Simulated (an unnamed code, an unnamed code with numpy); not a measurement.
# ZrSeS: doping and the phonons, part 2 of 2

Does heavy doping soften ZrSeS? The cell was relaxed beforehand at this level; its volume lies 11.8 % under that of the starting entry.

unnamed code; DFT LDA, scalar-relativistic, plane waves, PAW.

So far. Step 2 (Tight relaxation): Little changed from the start: no atom moved by 0.005 Å and no cell edge by 0.1 %. The relaxed cell has a = 3.645, c = 5.817 Å (conventional setting).

### 6. Phonons, charge -0.12 e/cell

Input file input.yaml:

```yaml
crystal:
  lattice:
    - [3.6454735525, 0.0, 0.0]
    - [-1.8227367762, 3.1570727053, 0.0]
    - [0.0, 0.0, 5.8171555965]
  atoms:
    - { symbol: Zr, position: [0.0, 0.0, 0.0133424994] }
    - { symbol: Se, position: [0.6666666667, 0.3333333333, 0.7329348125] }
    - { symbol: S, position: [0.3333333333, 0.6666666667, 0.2537226881] }
total_charge: -0.12
kpoints:
  mp_grid: { grid: [12, 12, 6] }
hamiltonian:
  xc: lda
scf:
  occupations: { method: fermi_dirac, width: 0.1 }
  n_extra_bands: 9
output:
  eigenvalues: true
phonons:
  method: dfpt
```

The run is started by

```console
> dft run input.yaml --threads 4 --pin off --max-ram 8192MiB --backend cpu --events-out ev --progress --plain --runs-dir out
```

Numbers of over 12 decimals in the logs are rounded to 6 here.

The program printed:

```text
[...]
Crystal: 3 atoms, lattice volume = 66.950 Å³
Basis set: ecut = 420 eV, 1291 PW (Γ), exchange–correlation on 50×50×80 points (8 copies of the dense FFT grid, shifted against one another)
Bands: 27, of which v1, the nominal top of the filled ones, is band 17 counted from 1 (16 counted from 0)
Symmetry: 6 space group operations
k-points: 242 of 864 (irreducible under 2 space group operations, time reversal used)
[...]
k-point 2: bands = [... 13 lower, 6.0152, 7.2763, 8.8379, 8.8379, 10.1498, 10.1498, 11.1584, 13.9048, ... 6 higher]
  k-point 241: bands = [... 13 lower, 6.0187, 6.5462, 6.9193, 7.3461, 10.6353, 10.9257, 12.1508, 13.5547, ... 6 higher]
[...]
ASR residual: 2.303e-4 → 0.000e0 eV/Å²; symmetrization residual: 4.049e-6 eV/Å²
  ASR residual per site (eV/Å²): 2.30e-4 1.82e-5 7.19e-5
  Γ frequencies (cm⁻¹): 0.00 0.00 0.00 138.25 138.25 227.44 227.44 236.07 318.40
[...]
[key lines of the parts left out:]
SCF converged after 10 iterations
Free energy (F): -10333.536243 eV
Fermi energy:    9.514935 eV
```

Wall time 59 s (4 threads of Arm Neoverse V2, shared host); peak memory 1.3 GiB; 3.7 min of CPU time.

### 7. Self-consistent run, charge -0.03 e/cell

Edit input.yaml of step 6 so:

```diff
@@ -9,3 +9,3 @@
     - { symbol: S, position: [0.3333333333, 0.6666666667, 0.2537226881] }
-total_charge: -0.12
+total_charge: -0.03
 kpoints:
@@ -18,4 +18,5 @@
 output:
+  forces: true
+  stress: true
   eigenvalues: true
-phonons:
-  method: dfpt
+  populations: true
```

The program printed:

```text
[...]
Crystal: 3 atoms, lattice volume = 66.950 Å³
Basis set: ecut = 420 eV, 1291 PW (Γ)
Bands: 27, of which v1, the nominal top of the filled ones, is band 17 counted from 1 (16 counted from 0)
Symmetry: 6 space group operations
[...]
k-points: 100 of 864 (time reversal used)
[...]
k-point 2: bands = [... 13 lower, 6.0045, 7.2886, 8.8453, 8.8453, 10.1208, 10.1208, 11.1349, 13.8897, ... 6 higher]
  k-point 99: bands = [... 13 lower, 5.5340, 6.3514, 6.8879, 6.9008, 10.9909, 11.2293, 11.3405, 14.2410, ... 6 higher]
--- Löwdin populations: 3 sites ---
  site symbol       q [e]
     0     Zr     11.3537
     1     Se     16.2562
     2      S      6.2892
  spilling = 0.003848 (of n_electrons = 34.030000)
[key lines of the parts left out:]
SCF converged after 7 iterations
Free energy (F): -10334.384363 eV
Fermi energy:    9.303175 eV
P = ⅓ Tr σ = -0.1757 GPa (-1.757 kbar)
```

The job ended after 4.4 s (4 threads; peak memory 0.51 GiB).

### 8. Phonons, charge -0.03 e/cell

Edit input.yaml of step 7 so:

```diff
@@ -18,5 +18,4 @@
 output:
-  forces: true
-  stress: true
   eigenvalues: true
-  populations: true
+phonons:
+  method: dfpt
```

The program printed:

```text
[...]
Crystal: 3 atoms, lattice volume = 66.950 Å³
Basis set: ecut = 420 eV, 1291 PW (Γ), exchange–correlation on 50×50×80 points (8 copies of the dense FFT grid, shifted against one another)
Bands: 27, of which v1, the nominal top of the filled ones, is band 17 counted from 1 (16 counted from 0)
Symmetry: 6 space group operations
k-points: 242 of 864 (irreducible under 2 space group operations, time reversal used)
[...]
k-point 2: bands = [... 13 lower, 6.0044, 7.2886, 8.8453, 8.8453, 10.1207, 10.1207, 11.1349, 13.8897, ... 6 higher]
  k-point 241: bands = [... 13 lower, 6.0143, 6.5559, 6.9163, 7.3531, 10.6142, 10.9109, 12.1137, 13.5382, ... 6 higher]
[...]
ASR residual: 8.313e-5 → 0.000e0 eV/Å²; symmetrization residual: 3.378e-6 eV/Å²
  ASR residual per site (eV/Å²): 8.31e-5 1.87e-5 4.73e-5
  Γ frequencies (cm⁻¹): 0.00 0.00 0.00 127.18 127.18 225.85 225.85 233.89 312.71
[...]
[key lines of the parts left out:]
SCF converged after 11 iterations
Free energy (F): -10334.384366 eV
Fermi energy:    9.303139 eV
```

Wall time 57 s (4 threads); peak memory 1.3 GiB; 3.6 min of CPU time.

### 9. Ground state, charge 0 e/cell

Edit input.yaml of step 8 so:

```diff
@@ -9,3 +9,2 @@
     - { symbol: S, position: [0.3333333333, 0.6666666667, 0.2537226881] }
-total_charge: -0.03
 kpoints:
@@ -18,4 +17,5 @@
 output:
+  forces: true
+  stress: true
   eigenvalues: true
-phonons:
-  method: dfpt
+  populations: true
```

The program printed:

```text
[...]
Crystal: 3 atoms, lattice volume = 66.950 Å³
Basis set: ecut = 420 eV, 1291 PW (Γ)
Bands: 26, of which v1, the nominal top of the filled ones, is band 17 counted from 1 (16 counted from 0)
Symmetry: 6 space group operations
[...]
k-points: 100 of 864 (time reversal used)
[...]
k-point 2: bands = [... 13 lower, 6.0012, 7.2912, 8.8461, 8.8461, 10.1134, 10.1134, 11.1287, 13.8852, ... 5 higher]
  k-point 99: bands = [... 13 lower, 5.5343, 6.3554, 6.8875, 6.8988, 10.9826, 11.2241, 11.3364, 14.2340, ... 5 higher]
--- Löwdin populations: 3 sites ---
  site symbol       q [e]
     0     Zr     11.3407
     1     Se     16.2474
     2      S      6.2818
  spilling = 0.003826 (of n_electrons = 34.000000)
[key lines of the parts left out:]
SCF converged after 7 iterations
Free energy (F): -10334.661316 eV
Fermi energy:    9.144590 eV
P = ⅓ Tr σ = -0.0200 GPa (-0.200 kbar)
```

It took 4 s on 4 threads; peak memory 0.5 GiB; 15 s of CPU time.

### 10. Phonons, charge 0 e/cell

Edit input.yaml of step 9 so:

```diff
@@ -17,5 +17,4 @@
 output:
-  forces: true
-  stress: true
   eigenvalues: true
-  populations: true
+phonons:
+  method: dfpt
```

The program printed:

```text
[...]
Crystal: 3 atoms, lattice volume = 66.950 Å³
Basis set: ecut = 420 eV, 1291 PW (Γ), exchange–correlation on 50×50×80 points (8 copies of the dense FFT grid, shifted against one another)
Bands: 26, of which v1, the nominal top of the filled ones, is band 17 counted from 1 (16 counted from 0)
Symmetry: 6 space group operations
k-points: 242 of 864 (irreducible under 2 space group operations, time reversal used)
[...]
k-point 2: bands = [... 13 lower, 6.0011, 7.2911, 8.8460, 8.8460, 10.1133, 10.1133, 11.1287, 13.8852, ... 5 higher]
  k-point 241: bands = [... 13 lower, 6.0134, 6.5576, 6.9148, 7.3542, 10.6089, 10.9071, 12.1039, 13.5339, ... 5 higher]
[...]
ASR residual: 1.064e-4 → 0.000e0 eV/Å²; symmetrization residual: 5.155e-6 eV/Å²
  ASR residual per site (eV/Å²): 1.06e-4 7.75e-6 3.06e-5
  Γ frequencies (cm⁻¹): 0.00 0.00 0.00 124.16 124.16 226.44 226.44 232.59 310.09
[...]
[key lines of the parts left out:]
SCF converged after 10 iterations
Free energy (F): -10334.661319 eV
Fermi energy:    9.144538 eV
```

Wall time 56 s (4 threads); peak memory 1.3 GiB; 3.5 min of CPU time.

### 11. Self-consistent run, charge 0.03 e/cell

Edit input.yaml of step 10 so:

```diff
@@ -9,2 +9,3 @@
     - { symbol: S, position: [0.3333333333, 0.6666666667, 0.2537226881] }
+total_charge: 0.03
 kpoints:
@@ -17,4 +18,5 @@
 output:
+  forces: true
+  stress: true
   eigenvalues: true
-phonons:
-  method: dfpt
+  populations: true
```

The program printed:

```text
[...]
Crystal: 3 atoms, lattice volume = 66.950 Å³
Basis set: ecut = 420 eV, 1291 PW (Γ)
Bands: 26, of which v1, the nominal top of the filled ones, is band 17 counted from 1 (16 counted from 0)
Symmetry: 6 space group operations
[...]
k-points: 100 of 864 (time reversal used)
[...]
k-point 2: bands = [... 13 lower, 5.9992, 7.2891, 8.8413, 8.8413, 10.1126, 10.1126, 11.1273, 13.8822, ... 5 higher]
  k-point 99: bands = [... 13 lower, 5.5347, 6.3555, 6.8828, 6.8960, 10.9816, 11.2235, 11.3360, 14.2307, ... 5 higher]
--- Löwdin populations: 3 sites ---
  site symbol       q [e]
     0     Zr     11.3322
     1     Se     16.2354
     2      S      6.2730
  spilling = 0.003809 (of n_electrons = 33.970000)
[key lines of the parts left out:]
SCF converged after 8 iterations
Free energy (F): -10334.932785 eV
Fermi energy:    8.964673 eV
P = ⅓ Tr σ = 0.0969 GPa (0.969 kbar)
```

It took 4.3 s on 4 threads; peak memory 0.51 GiB.

### 12. Phonons, charge 0.03 e/cell

Edit input.yaml of step 11 so:

```diff
@@ -18,5 +18,4 @@
 output:
-  forces: true
-  stress: true
   eigenvalues: true
-  populations: true
+phonons:
+  method: dfpt
```

The program printed:

```text
[...]
Crystal: 3 atoms, lattice volume = 66.950 Å³
Basis set: ecut = 420 eV, 1291 PW (Γ), exchange–correlation on 50×50×80 points (8 copies of the dense FFT grid, shifted against one another)
Bands: 26, of which v1, the nominal top of the filled ones, is band 17 counted from 1 (16 counted from 0)
Symmetry: 6 space group operations
k-points: 242 of 864 (irreducible under 2 space group operations, time reversal used)
[...]
k-point 2: bands = [... 13 lower, 5.9992, 7.2891, 8.8413, 8.8413, 10.1126, 10.1126, 11.1273, 13.8822, ... 5 higher]
  k-point 241: bands = [... 13 lower, 6.0146, 6.5544, 6.9120, 7.3515, 10.6084, 10.9067, 12.1016, 13.5329, ... 5 higher]
[...]
ASR residual: 1.405e-4 → 0.000e0 eV/Å²; symmetrization residual: 7.957e-6 eV/Å²
  ASR residual per site (eV/Å²): 1.40e-4 2.04e-5 1.21e-5
  Γ frequencies (cm⁻¹): 0.00 0.00 0.00 125.98 125.98 227.25 227.25 231.59 308.87
[...]
[key lines of the parts left out:]
SCF converged after 12 iterations
Free energy (F): -10334.932788 eV
Fermi energy:    8.964706 eV
```

The job ended after 56 s (4 threads; peak memory 1.3 GiB; 3.5 min of CPU time).

### 13. Ground state, charge 0.12 e/cell

Edit input.yaml of step 12 so:

```diff
@@ -9,3 +9,3 @@
     - { symbol: S, position: [0.3333333333, 0.6666666667, 0.2537226881] }
-total_charge: 0.03
+total_charge: 0.12
 kpoints:
@@ -18,4 +18,5 @@
 output:
+  forces: true
+  stress: true
   eigenvalues: true
-phonons:
-  method: dfpt
+  populations: true
```

The program printed:

```text
[...]
Crystal: 3 atoms, lattice volume = 66.950 Å³
Basis set: ecut = 420 eV, 1291 PW (Γ)
Bands: 26, of which v1, the nominal top of the filled ones, is band 17 counted from 1 (16 counted from 0)
Symmetry: 6 space group operations
[...]
k-points: 100 of 864 (time reversal used)
[...]
k-point 2: bands = [... 13 lower, 5.9953, 7.2799, 8.8215, 8.8215, 10.1166, 10.1166, 11.1279, 13.8747, ... 5 higher]
  k-point 99: bands = [... 13 lower, 5.5365, 6.3518, 6.8657, 6.8886, 10.9857, 11.2263, 11.3388, 14.2246, ... 5 higher]
--- Löwdin populations: 3 sites ---
  site symbol       q [e]
     0     Zr     11.3108
     1     Se     16.1964
     2      S      6.2452
  spilling = 0.003767 (of n_electrons = 33.880000)
[key lines of the parts left out:]
SCF converged after 7 iterations
Free energy (F): -10335.725476 eV
Fermi energy:    8.687688 eV
P = ⅓ Tr σ = 0.4407 GPa (4.407 kbar)
```

The job ended after 4.5 s (4 threads; peak memory 0.51 GiB; 17 s of CPU time).

### 14. Phonons, charge 0.12 e/cell

Edit input.yaml of step 13 so:

```diff
@@ -18,5 +18,4 @@
 output:
-  forces: true
-  stress: true
   eigenvalues: true
-  populations: true
+phonons:
+  method: dfpt
```

The program printed:

```text
[...]
Crystal: 3 atoms, lattice volume = 66.950 Å³
Basis set: ecut = 420 eV, 1291 PW (Γ), exchange–correlation on 50×50×80 points (8 copies of the dense FFT grid, shifted against one another)
Bands: 26, of which v1, the nominal top of the filled ones, is band 17 counted from 1 (16 counted from 0)
Symmetry: 6 space group operations
k-points: 242 of 864 (irreducible under 2 space group operations, time reversal used)
[...]
k-point 2: bands = [... 13 lower, 5.9953, 7.2799, 8.8215, 8.8215, 10.1166, 10.1166, 11.1279, 13.8746, ... 5 higher]
  k-point 241: bands = [... 13 lower, 6.0211, 6.5388, 6.9036, 7.3403, 10.6117, 10.9087, 12.1021, 13.5333, ... 5 higher]
[...]
ASR residual: 3.119e-4 → 0.000e0 eV/Å²; symmetrization residual: 2.967e-5 eV/Å²
  ASR residual per site (eV/Å²): 3.12e-4 1.95e-5 7.00e-5
  Γ frequencies (cm⁻¹): 0.00 0.00 0.00 132.54 132.54 227.63 228.24 228.24 307.46
[...]
[key lines of the parts left out:]
SCF converged after 9 iterations
Free energy (F): -10335.725478 eV
Fermi energy:    8.687682 eV
```

It took 55 s on 4 threads; peak memory 1.3 GiB.

### 15. Self-consistent run, charge 0.3 e/cell

Edit input.yaml of step 14 so:

```diff
@@ -9,3 +9,3 @@
     - { symbol: S, position: [0.3333333333, 0.6666666667, 0.2537226881] }
-total_charge: 0.12
+total_charge: 0.3
 kpoints:
@@ -18,4 +18,5 @@
 output:
+  forces: true
+  stress: true
   eigenvalues: true
-phonons:
-  method: dfpt
+  populations: true
```

The program printed:

```text
[...]
Crystal: 3 atoms, lattice volume = 66.950 Å³
Basis set: ecut = 420 eV, 1291 PW (Γ)
Bands: 26, of which v1, the nominal top of the filled ones, is band 17 counted from 1 (16 counted from 0)
Symmetry: 6 space group operations
[...]
k-points: 100 of 864 (time reversal used)
[...]
k-point 2: bands = [... 13 lower, 5.9879, 7.2623, 8.7852, 8.7852, 10.1244, 10.1244, 11.1289, 13.8604, ... 5 higher]
  k-point 99: bands = [... 13 lower, 5.5400, 6.3475, 6.8324, 6.8746, 10.9932, 11.2317, 11.3442, 14.2127, ... 5 higher]
--- Löwdin populations: 3 sites ---
  site symbol       q [e]
     0     Zr     11.2672
     1     Se     16.1189
     2      S      6.1894
  spilling = 0.003691 (of n_electrons = 33.700000)
[key lines of the parts left out:]
SCF converged after 7 iterations
Free energy (F): -10337.261727 eV
Fermi energy:    8.406637 eV
P = ⅓ Tr σ = 1.2277 GPa (12.277 kbar)
```

Wall time 4.6 s (4 threads); peak memory 0.51 GiB; 17 s of CPU time.

### 16. Phonons, charge 0.3 e/cell

Edit input.yaml of step 15 so:

```diff
@@ -18,5 +18,4 @@
 output:
-  forces: true
-  stress: true
   eigenvalues: true
-  populations: true
+phonons:
+  method: dfpt
```

The program printed:

```text
[...]
Crystal: 3 atoms, lattice volume = 66.950 Å³
Basis set: ecut = 420 eV, 1291 PW (Γ), exchange–correlation on 50×50×80 points (8 copies of the dense FFT grid, shifted against one another)
Bands: 26, of which v1, the nominal top of the filled ones, is band 17 counted from 1 (16 counted from 0)
Symmetry: 6 space group operations
k-points: 242 of 864 (irreducible under 2 space group operations, time reversal used)
[...]
k-point 2: bands = [... 13 lower, 5.9879, 7.2623, 8.7852, 8.7852, 10.1244, 10.1244, 11.1290, 13.8605, ... 5 higher]
  k-point 241: bands = [... 13 lower, 6.0339, 6.5105, 6.8876, 7.3196, 10.6181, 10.9130, 12.1025, 13.5341, ... 5 higher]
[...]
ASR residual: 2.209e-4 → 0.000e0 eV/Å²; symmetrization residual: 2.868e-5 eV/Å²
  ASR residual per site (eV/Å²): 2.21e-4 7.18e-5 2.01e-5
  Γ frequencies (cm⁻¹): 0.00 0.00 0.00 140.52 140.52 220.01 229.64 229.64 305.34
[...]
[key lines of the parts left out:]
SCF converged after 10 iterations
Free energy (F): -10337.261729 eV
Fermi energy:    8.406642 eV
```

The job ended after 55 s (4 threads; peak memory 1.3 GiB; 3.5 min of CPU time).

### 17. The series

This step: DFT LDA, scalar-relativistic, plane waves, PAW (unnamed code with numpy post-processing).

At the cell of the ground state; adiabatic phonons, no LO-TO term. Series, by row:

```
cell charge x on a uniform background (positive: holes) (e/cell)  carriers (cm^-3)  pressure change (GPa)  gap between the band sets (eV)  Fermi level - valence top (eV)  largest force component (eV/Å)  highest Γ mode (cm⁻¹)  lowest optical Γ mode (cm⁻¹)  lowest mode off Γ (cm⁻¹)
                                                            -0.3           4.48e21                 -1.595                           0.328                          0.7309                           0.255                  326.7                           152                         -
                                                           -0.12           1.79e21                 -0.664                          0.2829                           0.487                          0.1127                  318.4                         138.2                         -
                                                           -0.03           4.48e20                 -0.178                          0.2604                           0.269                          0.0327                  312.7                         127.2                         -
                                                               0                 0                 -0.022                          0.2562                               -                          0.0118                  310.1                         124.2                         -
                                                            0.03           4.48e20                  0.094                          0.2623                         -0.0648                          0.0293                  308.9                           126                         -
                                                            0.12           1.79e21                  0.438                          0.2909                          -0.321                          0.1057                  307.5                         132.5                         -
                                                             0.3           4.48e21                  1.225                          0.3445                         -0.5638                          0.2372                  305.3                         140.5                         -
```

Table of frequency by cell charge x on a uniform background (positive: holes):

```
cell charge x on a uniform background (positive: holes) (e/cell)  highest Γ mode (cm⁻¹)  lowest optical Γ mode (cm⁻¹)
                                                          -0.300                    327                           152
                                                          -0.120                    318                           138
                                                          -0.030                    313                           127
                                                           0.000                    310                           124
                                                           0.030                    309                           126
                                                           0.120                    308                           132
                                                           0.300                    305                           140
```

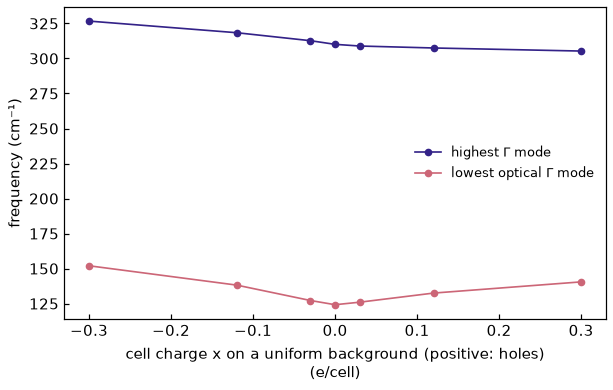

Frequency against cell charge x on a uniform background (positive: holes).

### 18. Summary of results

```yaml
cell_charge_x_on_a_uniform_background_positive_holes_e_cell_first_and_last: -0.3 and 0.3
pressure_change_gpa_first_and_last: -1.595 and 1.225
gap_between_the_band_sets_ev_first_and_last: 0.328 and 0.3445
fermi_level_valence_top_ev_first_and_last: 0.7309 and -0.5638
largest_force_component_ev_a_first_and_last: 0.255 and 0.2372
highest_gamma_mode_cm_minus1_first_and_last: 326.7 and 305.3
lowest_optical_gamma_mode_cm_minus1_first_and_last: 152 and 140.5
```

With electrons at 4.5e21 cm⁻³ the highest zone-centre frequency rises by 5.4 %. With holes at 4.5e21 cm⁻³ the highest zone-centre frequency falls by 1.5 %. The highest zone-centre frequency goes from 310 to 305 cm⁻¹ at the last point. Frequencies are ranked by size, not followed by pattern, so where modes cross a single mode can soften far more than these figures show. In the members of the series only the zone centre was solved for the phonons. The ions stay at the places of the neutral crystal. The added charge is neutralised by a uniform background, so no dopant atoms are present, and the pressure of such a cell depends on that convention. Spin–orbit coupling is left out, which can shift and split bands of the heavier elements.

[Launcher and loader lines and one remark on files are left out of these logs.]

[Logs are printed without paths, hosts, clocks, repeated set-up lines and the standing remarks that a program may print on its own settings, such as how far it seeks lower states.]

[Hosts, paths, dates, database ids (printed as entryN), source tags and the programs' standing remarks are cut or masked in the printed files.]
